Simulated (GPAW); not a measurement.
# Li on a Na site in NaTaO3: the Li K absorption edge, part 2 of 3

What would an atomic-resolution core-loss or X-ray measurement see at and around this defect? System: Li on a Na site in NaTaO3.

GPAW 26.7.0; X-ray absorption from dipole matrix elements to empty bands, plane-wave PAW PBE.

So far. Step 3 (Ground state of the crystal): The mesh shows a gap of 2.32 eV. The excited electron is kept all the same, which keeps the cell neutral.

### Step 5. Spectrum with XCH, Li atom 5

The holes are 6.8 Å apart. In GPAW the data set carries the hole's charge, so charge=0 means a charged cell and charge=-1 a neutral one. The excited electron is kept in the cell, where it fills the lowest empty states and screens the hole. After the field has converged, empty bands are computed with the density fixed and the dipole matrix elements are summed.

The absorber has 1 O at 2.09 Å, 1 O at 2.17 Å, 1 O at 2.39 Å and 1 O at 2.47 Å (distorted square planar; the defect atom itself).

xas.py

```python
import numpy as np
from ase import Atoms
from ase.parallel import parprint, paropen
from gpaw import GPAW, PW, FermiDirac, Mixer, MixerDif, setup_paths
from gpaw.test import gen
setup_paths.insert(0, '.')
gen('Li', name='fch1s', xcname='PBE', corehole=(1, 0, 1), write_xml=True)
from gpaw.mpi import world
world.barrier()

atoms = Atoms('Ta4LiNa3O12',
    cell=[[5.5503, 0, 3.9335],
     [0, 5.5503, 3.9335],
     [0, -5.5503, 3.9335]],
    scaled_positions=[[0.5039057, 0.9961724, 0.5036049],
     [0.5056511, 0.4920981, 0.997882],
     [0.00893, 0.9964645, 0.9993163],
     [0.0080401, 0.4930088, 0.495674],
     [0.521987, 0.0073491, 0.0159062],
     [0.5072675, 0.4937851, 0.4970007],
     [0.0015328, 0.4994993, 0.9994925],
     [0.0064279, 0.9946248, 0.4961305],
     [0.7891661, 0.9639628, 0.2543051],
     [0.7918777, 0.4485045, 0.7416521],
     [0.7006035, 0.7959104, 0.5883756],
     [0.6988084, 0.2062034, 0.0012905],
     [0.1997073, 0.0414562, 0.742348],
     [0.2010168, 0.5521009, 0.2545263],
     [0.2946417, 0.2063267, 0.4049898],
     [0.2917547, 0.7944562, 0.9967684],
     [0.4523101, 0.2973332, 0.7466244],
     [0.5363697, 0.7093274, 0.2504801],
     [0.9472753, 0.297432, 0.2525407],
     [0.0381438, 0.7099643, 0.7491986]],
    pbc=True)
atoms.calc = calc = GPAW(legacy_gpaw=True, mode=PW(450, force_complex_dtype=True), xc='PBE', setups={4: 'fch1s'},
    kpts={'size': (2, 2, 2), 'gamma': True}, occupations=FermiDirac(0.04),
    charge=-1, mixer=Mixer(0.1, 5, 50), maxiter=150,
    convergence={'density': 0.0001, 'eigenstates': 1e-6}, txt='scf.txt')
energy = atoms.get_potential_energy() + calc.get_reference_energy()
ef = calc.get_fermi_level()
out = dict(energy=energy, fermi=ef, forces=atoms.get_forces().tolist())
parprint(f'all-electron energy {energy:.4f} eV, Fermi level {ef:.4f} eV')
ev = np.array([[calc.get_eigenvalues(k, s) for k in range(len(calc.get_ibz_k_points()))] for s in range(calc.get_number_of_spins())])
out['homo'], out['lumo'], out['counts'] = ev[ev < ef].max(), ev[ev > ef].min(), sorted(set((ev < ef).sum((0, 2)).tolist()))
out['filled'] = (ev[:, 0] < ef).sum(1).tolist()

from ase.units import Ha
from gpaw.xas import dipole_matrix_elements
nb = int(calc.get_number_of_electrons() / 2) + 135
top, nb = nb, nb + 8 + nb // 12
nscf = calc.fixed_density(kpts={'size': (3, 3, 3), 'gamma': True}, nbands=nb,
    convergence={'bands': top, 'eigenstates': 5e-3}, maxiter=60, txt='nscf.txt')
cell = atoms.cell.array
ops = [cell.T @ U.T @ np.linalg.inv(cell.T) for U in nscf.wfs.kd.symmetry.op_scc]
filled = [73]  # bands filled in the ground state, by spin
E = np.arange(-6, 28, 0.1)
fwhm = np.interp(E, [4, 25], [0.9, 3.5])
Y, X, zero, highest = 0, 0, 1e9, 1e9
for spin in range(nscf.get_number_of_spins()):
    wfs = nscf.wfs
    mine = wfs.bd.get_slice()  # this rank's bands
    A = dipole_matrix_elements(wfs.setups[4])
    eps = np.zeros((wfs.kd.nibzkpts, nb))
    d = np.zeros((3, A.shape[1], wfs.kd.nibzkpts, nb), complex)
    for kpt in wfs.kpt_u:
        if kpt.s == spin and 4 in kpt.P_ani:
            eps[kpt.k, mine] = kpt.eps_n * Ha
            d[:, :, kpt.k, mine] = (kpt.weight * wfs.nspins / 2) ** 0.5 * np.inner(A, kpt.P_ani[4])
    world.sum(eps)
    world.sum(d)
    T = np.einsum('amkn,bmkn->abkn', d, d.conj()).real
    T = sum(np.einsum('ai,ijkn,bj->abkn', R, T, R) for R in ops) / len(ops)
    empty = np.ones_like(eps, bool) & (np.arange(nb) >= filled[spin])
    zero, highest = min(zero, eps[empty].min()), min(highest, eps[:, top - 1].min())
    lines = [(eps, T, empty)] if spin == 0 else lines + [(eps, T, empty)]
for eps, T, empty in lines:
    f = np.einsum('aakn->akn', T).reshape(3, -1)
    x = eps.ravel() - zero
    w = np.interp(x, E, fwhm) / 2.35482
    g = np.exp(-0.5 * ((E[:, None] - x) / w) ** 2) / (w * (2 * np.pi) ** 0.5)
    Y = Y + (f * empty.ravel()) @ g.T
    X = X + (f * ~empty.ravel()) @ g.T
out.update(E=E.round(2).tolist(), xas=Y.tolist(), xes=X.tolist(), zero=zero, valid=highest - zero, nk=len(eps), nb=nb)
for i in range(0, len(E), 10):
    parprint(f'{E[i]:7.2f}', *(f'{v:10.3e}' for v in Y[:, i]))
import json
with paropen('out.json', 'w') as f:
    json.dump(out, f)
```

Run with:

```console
$ OMP_NUM_THREADS=1 mpirun -n 4 gpaw python xas.py
```

Numbers of over 12 decimals in the logs are rounded to 6 here.

What it wrote:

```text
Input parameters:
  charge: -1
  convergence: {density: 0.0001,
                eigenstates: 1e-06}
  kpts: {gamma: True,
         size: (2, 2, 2)}
  maxiter: 150
  mixer: {backend: pulay,
          beta: 0.1,
          method: separate,
          nmaxold: 5,
          weight: 50}
  mode: {ecut: 450.000000,
         force_complex_dtype: True,
         name: pw}
  occupations: {fixmagmom: False,
                name: fermi-dirac,
                width: 0.04}
  setups: {4: fch1s}
  xc: PBE

Initialize ...

[... PAW data sets ...]

Reference energy: -1734570.205694  # eV

Spin-paired calculation

[... convergence settings ...]
Symmetries present (total): 1
  [... symmetry matrices ...]

8 k-points: 2 x 2 x 2 Monkhorst-Pack grid + [1/4,1/4,1/4]
8 k-points in the irreducible part of the Brillouin zone
       k-points in crystal coordinates                weights
   0:     0.00000000    0.00000000    0.00000000          1/8
   1:     0.00000000    0.00000000    0.50000000          1/8
   2:     0.00000000    0.50000000    0.00000000          1/8
   3:     0.00000000    0.50000000    0.50000000          1/8
   4:     0.50000000    0.00000000    0.00000000          1/8
   5:     0.50000000    0.00000000    0.50000000          1/8
   6:     0.50000000    0.50000000    0.00000000          1/8
   7:     0.50000000    0.50000000    0.50000000          1/8

Wave functions: Plane wave expansion
  Cutoff energy: 450.000 eV
  Number of coefficients (min, max): 5170, 5281
  Pulay-stress correction: 0.000000 eV/Ang^3 (de/decut=0.000000)
  Using FFTW library
  Wavefunction extrapolation:
    Improved wavefunction reuse through dual PAW basis

Occupation numbers: Fermi-Dirac:
  width: 0.0400  # eV

Eigensolver
   Davidson(niter=2)

Densities:
  Coarse grid: 35*35*35 grid
  Fine grid: 70*70*70 grid
  Total Charge: 0.000000

Density mixing:
  Method: separate
  Backend: pulay
  Linear mixing parameter: 0.1
  old densities: 5
  Width of damping distribution: 1.1
  Damping of long wavelength oscillations: 50

[... Hamiltonian set-up ...]
Number of atoms: 20
Number of atomic orbitals: 125
Number of bands in calculation: 93
Number of valence electrons: 147
Bands to converge: occupied

... initialized

Initializing position-dependent things.

Density initialized from atomic densities
Creating initial wave functions:
  93 bands from LCAO basis set

                       O
                  TaO
          Ta
           NaO    OO
               Ta
          O     Na     O
        Na   OO
          Ta        O
             O
          O      Li

Atomic positions and initial magnetic moments

Positions:
   0 Ta     2.796828    2.733897    7.881487    ( 0.0000,  0.0000,  0.0000)
   1 Ta     2.806515   -2.807252    7.849815    ( 0.0000,  0.0000,  0.0000)
   2 Ta     0.049564   -0.015828    7.885530    ( 0.0000,  0.0000,  0.0000)
   3 Ta     0.044625   -0.014793    3.920610    ( 0.0000,  0.0000,  0.0000)
   4 Li     2.897184   -0.047494    2.144711    ( 0.0000,  0.0000,  0.0000)
   5 Na     2.815487   -0.017848    5.892593    ( 0.0000,  0.0000,  0.0000)
   6 Na     0.008507   -2.775112    5.902314    ( 0.0000,  0.0000,  0.0000)
[...]
17 O      2.977013    2.546740    5.885213    ( 0.0000,  0.0000,  0.0000)
  18 O      5.257662    0.249160    5.889425    ( 0.0000,  0.0000,  0.0000)
  19 O      0.211710   -0.217762    5.889656    ( 0.0000,  0.0000,  0.0000)

Unit cell:
           periodic     x           y           z      points  spacing
  1. axis:    yes    5.550300    0.000000    3.933500    35     0.1586
  2. axis:    yes    0.000000    5.550300    3.933500    35     0.1588
  3. axis:    yes    0.000000   -5.550300    3.933500    35     0.1588

  Lengths:   6.802812   6.802812   6.802812
  Angles:  109.349566  70.467918  70.467918

Effective grid spacing dv^(1/3) = 0.1781

iter:   1  -174.787085
iter:   2  -165.240689   -0.85  -0.94
iter:   3  -157.900692   -0.15  -1.06
iter:   4  -158.012216   -1.30  -1.40
iter:   5  -158.344766   -1.88  -1.44
iter:   6  -157.994445   -1.31  -1.77
iter:   7  -157.994023   -2.23  -2.34
iter:   8  -157.954565c  -3.17  -2.33
iter:   9  -157.958258c  -3.97  -2.59
iter:  10  -157.946868c  -3.29  -2.60
iter:  11  -157.946958c  -3.77  -3.14
iter:  12  -157.946925c  -4.88  -3.39
iter:  13  -157.946923c  -5.11  -3.48
iter:  14  -157.946936c  -5.52  -3.71
iter:  15  -157.946921c  -6.68c -3.83
iter:  16  -157.946924c  -7.17c -3.91
iter:  17  -157.946922c  -7.15c -4.11c

Converged after 17 iterations.

Dipole moment: (-4.119563, 1.140698, -2.244833) |e|*Ang

Energy contributions relative to reference atoms: (reference = -1734570.205694)

Kinetic:        +80.774849
Potential:     -100.987012
External:        +0.000000
XC:            -137.420936
Entropy (-ST):   -0.019536
Local:           -0.304054
SIC:             +0.000000
--------------------------
Free energy:   -157.956690
Extrapolated:  -157.946922

Showing only first 2 kpts
 Kpt  Band  Eigenvalues  Occupancy
  0    71      3.86033    2.00000
  0    72      4.35586    2.00000
  0    73      6.95684    1.99845
  0    74      7.18033    1.65735

  1    71      3.75749    2.00000
  1    72      3.86307    2.00000
  1    73      8.18730    0.00000
[...]
Fermi level: 7.24338

No gap
No difference between direct/indirect transitions

Forces in eV/Ang:
  0 Ta   -0.45162    0.23467   -0.16635
  1 Ta   -0.81531    0.94668    0.04330
  2 Ta   -0.19839    0.16873   -0.06687
  3 Ta   -0.95856    0.44256   -0.06785
  4 Li    0.17088    0.14677    0.86347
  5 Na   -0.02473   -0.02538    0.06392
  6 Na    0.01139   -0.01581    0.01362
[...]
17 O     0.14355    0.08360    0.07110
 18 O     0.21258    0.01606    0.05199
 19 O    -0.09712   -0.04691    0.02609
Scalar-relativistic atomic PBE calculation for Li (Lithium, Z=3)
Core hole in 1s state (1s occupation: 1.0)
300 radial gridpoints.
|------------------------------------------------|
|------------------------------------------------|
[... the atom generator's iteration count ...]

Energy contributions:
-------------------------
Kinetic:       +4.912696
XC:            -0.957647
Potential:     -8.893459
-------------------------
Total:         -4.938410

state      eigenvalue         ekin         rmax
-----------------------------------------------
1s^1.0 :    -3.159779     4.281063        0.337
2s^1.0 :    -0.455748     0.631633        2.136
2p^0.0 :    -0.371637     0.561325        1.929
-----------------------------------------------
(units: Bohr and Hartree)

Generating PAW setup
Kinetic energy of the core from tauc = 4.281643
Cutoffs:
rc(s)=2.000
rc(p)=2.000
rc(d)=2.000
rc(vbar)=1.800
rc(comp)=2.000
rc(nct)=2.000

Kinetic energy of the core states: 4.281063
Charge: 1.0
Core electrons: 1.0
Valence electrons: 1.0
Pseudo-core charge: 0.037699
Shape function alpha=2.500
Pseudo-electron charge 1.065086
state    eigenvalue         norm
--------------------------------
2s(1) :    -0.455748     1.027388
*s    :     0.544252
2p(0) :    -0.371637     0.945749
*p    :     0.628363
*d    :     0.000000
--------------------------------

Diagonalizing with gridspacing h=0.050

state   all-electron     PAW
-------------------------------
2s:      -0.455748    -0.455768
2p:      -0.371637    -0.371747
*d:                   -0.094387
*f:                   -0.020949
-------------------------------
all-electron energy -1734728.1526 eV, Fermi level 7.2434 eV
[...]
25.00  8.863e-04  8.285e-04  1.080e-03
  26.00  8.900e-04  8.265e-04  1.213e-03
  27.00  9.324e-04  8.701e-04  1.303e-03
```

Wall time 2 min (4 MPI ranks of Intel Xeon Platinum 8488C (Sapphire Rapids), shared host); peak memory 0.53 GiB; 7.8 min of CPU time.

The Li K spectrum, Li atom 5, excited-electron core hole (neutral cell) (energy from the bottom of the conduction band, which holds the excited electron; intensity scaled to a mean of 1 over the first 20 eV):

| E (eV) | isotropic | ε ∥ x | ε ∥ z |
| --- | --- | --- | --- |
| -2.0 | 0.00 | 0.00 | 0.00 |
| -0.5 | 0.00 | 0.00 | 0.00 |
| 1.0 | 0.67 | 0.80 | 0.43 |
| 2.5 | 2.07 | 2.61 | 0.95 |
| 4.0 | 3.86 | 3.18 | 5.27 |
| 5.5 | 1.49 | 1.25 | 1.99 |
| 7.0 | 0.64 | 0.53 | 0.89 |
| 8.5 | 0.40 | 0.37 | 0.45 |
| 10.0 | 0.36 | 0.42 | 0.23 |
| 11.5 | 0.42 | 0.45 | 0.35 |
| 13.0 | 0.55 | 0.58 | 0.46 |
| 14.5 | 0.62 | 0.65 | 0.51 |
| 16.0 | 0.82 | 0.84 | 0.71 |
| 17.5 | 0.83 | 0.89 | 0.70 |
| 19.0 | 0.66 | 0.73 | 0.56 |
| 20.5 | 0.47 | 0.50 | 0.42 |
| 22.0 | 0.34 | 0.37 | 0.30 |
| 23.5 | 0.30 | 0.31 | 0.29 |
| 25.0 | 0.29 | 0.28 | 0.34 |
| 26.5 | 0.32 | 0.28 | 0.40 |

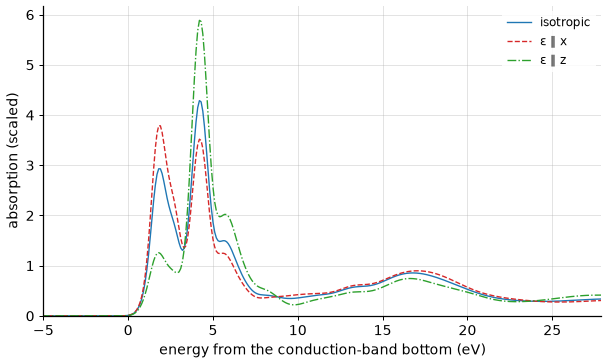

The Li K edge, Li atom 5, excited-electron core hole (neutral cell): main maxima at 1.8, 4.2 and 16.8 eV.

Main maxima below 24 eV (height): 1.8 eV (2.93), 4.2 eV (4.29) and 16.8 eV (0.86). A K edge sees empty p states on the absorber.

The total-energy difference is 60.27 eV. One term is added: -3.34 eV, since the hole is spin-paired here and a spin-polarised one costs that much less in the free atom (computed apart). The photon energy is then 56.93 eV. The tabulated edge of the element is 54.7 eV. The functional leaves an error of a few eV in such absolute values.

### Step 6. Reference energy of the cell

The absorbing element, whose data set is made anew, changes for the next run, so it gets a reference energy of its own.

scf.py

```python
import numpy as np
from ase import Atoms
from ase.parallel import parprint, paropen
from gpaw import GPAW, PW, FermiDirac, Mixer, MixerDif, setup_paths
from gpaw.test import gen
setup_paths.insert(0, '.')
gen('O', name='nch1s', xcname='PBE', corehole=(1, 0, 0), write_xml=True)
from gpaw.mpi import world
world.barrier()

atoms = Atoms('Ta4LiNa3O12',
    cell=[[5.5503, 0, 3.9335],
     [0, 5.5503, 3.9335],
     [0, -5.5503, 3.9335]],
    scaled_positions=[[0.5039057, 0.9961724, 0.5036049],
     [0.5056511, 0.4920981, 0.997882],
     [0.00893, 0.9964645, 0.9993163],
     [0.0080401, 0.4930088, 0.495674],
     [0.521987, 0.0073491, 0.0159062],
     [0.5072675, 0.4937851, 0.4970007],
     [0.0015328, 0.4994993, 0.9994925],
     [0.0064279, 0.9946248, 0.4961305],
     [0.7891661, 0.9639628, 0.2543051],
     [0.7918777, 0.4485045, 0.7416521],
     [0.7006035, 0.7959104, 0.5883756],
     [0.6988084, 0.2062034, 0.0012905],
     [0.1997073, 0.0414562, 0.742348],
     [0.2010168, 0.5521009, 0.2545263],
     [0.2946417, 0.2063267, 0.4049898],
     [0.2917547, 0.7944562, 0.9967684],
     [0.4523101, 0.2973332, 0.7466244],
     [0.5363697, 0.7093274, 0.2504801],
     [0.9472753, 0.297432, 0.2525407],
     [0.0381438, 0.7099643, 0.7491986]],
    pbc=True)
atoms.calc = calc = GPAW(legacy_gpaw=True, mode=PW(450, force_complex_dtype=True), xc='PBE', setups={14: 'nch1s'},
    kpts={'size': (2, 2, 2), 'gamma': True}, occupations=FermiDirac(0.02),
    charge=0, mixer=Mixer(0.1, 5, 50), maxiter=150,
    convergence={'density': 0.0001, 'eigenstates': 1e-6}, txt='scf.txt')
energy = atoms.get_potential_energy() + calc.get_reference_energy()
ef = calc.get_fermi_level()
out = dict(energy=energy, fermi=ef, forces=atoms.get_forces().tolist())
parprint(f'all-electron energy {energy:.4f} eV, Fermi level {ef:.4f} eV')
ev = np.array([[calc.get_eigenvalues(k, s) for k in range(len(calc.get_ibz_k_points()))] for s in range(calc.get_number_of_spins())])
out['homo'], out['lumo'], out['counts'] = ev[ev < ef].max(), ev[ev > ef].min(), sorted(set((ev < ef).sum((0, 2)).tolist()))
out['filled'] = (ev[:, 0] < ef).sum(1).tolist()
import json
with paropen('out.json', 'w') as f:
    json.dump(out, f)
```

Run with:

```console
$ OMP_NUM_THREADS=1 mpirun -n 4 gpaw python scf.py
```

What it wrote:

```text
Input parameters:
  convergence: {density: 0.0001,
                eigenstates: 1e-06}
  kpts: {gamma: True,
         size: (2, 2, 2)}
  maxiter: 150
  mixer: {backend: pulay,
          beta: 0.1,
          method: separate,
          nmaxold: 5,
          weight: 50}
  mode: {ecut: 450.000000,
         force_complex_dtype: True,
         name: pw}
  occupations: {fixmagmom: False,
                name: fermi-dirac,
[...]
2s(2) :    -0.880545     1.081993
*s    :     0.119455
2p(4) :    -0.331818     0.878848
*p    :     0.668182
*d    :     0.000000
--------------------------------

Diagonalizing with gridspacing h=0.050

state   all-electron     PAW
-------------------------------
2s:      -0.880545    -0.881653
2p:      -0.331818    -0.335594
*d:                    0.049820
*f:                    0.077145
-------------------------------
all-electron energy -1734788.4143 eV, Fermi level 4.7155 eV
[key lines of the parts left out:]
Converged after 20 iterations.
Dipole moment: (-4.160334, 0.818654, -1.720987) |e|*Ang
Free energy:   -149.801646
Fermi level: 4.71550
```

Run time: 42 s. Hardware: 4 MPI ranks; peak memory 0.35 GiB.

Reference energy: -1734788.414 eV with the cores included.

(Part 2 of 3 ends here.)

[Banner, clock and machine lines of the logs are left out without a mark of their own.]

[Logs are printed without paths, hosts, clocks, repeated set-up lines and the standing remarks that a program may print on its own settings, such as how far it seeks lower states.]

[Hosts, paths, dates, database ids (printed as entryN), source tags and the programs' standing remarks are cut or masked in the printed files.]

[Lists of maxima count a maximum above −3 eV only where it reaches 4 % of the highest in the window and stands out from its surroundings by 2 % of it (1.5 % where it reaches 55 %); shoulders and weaker maxima are passed over, and of the rest the first, up to two pre-edge ones and the few strongest are named.]
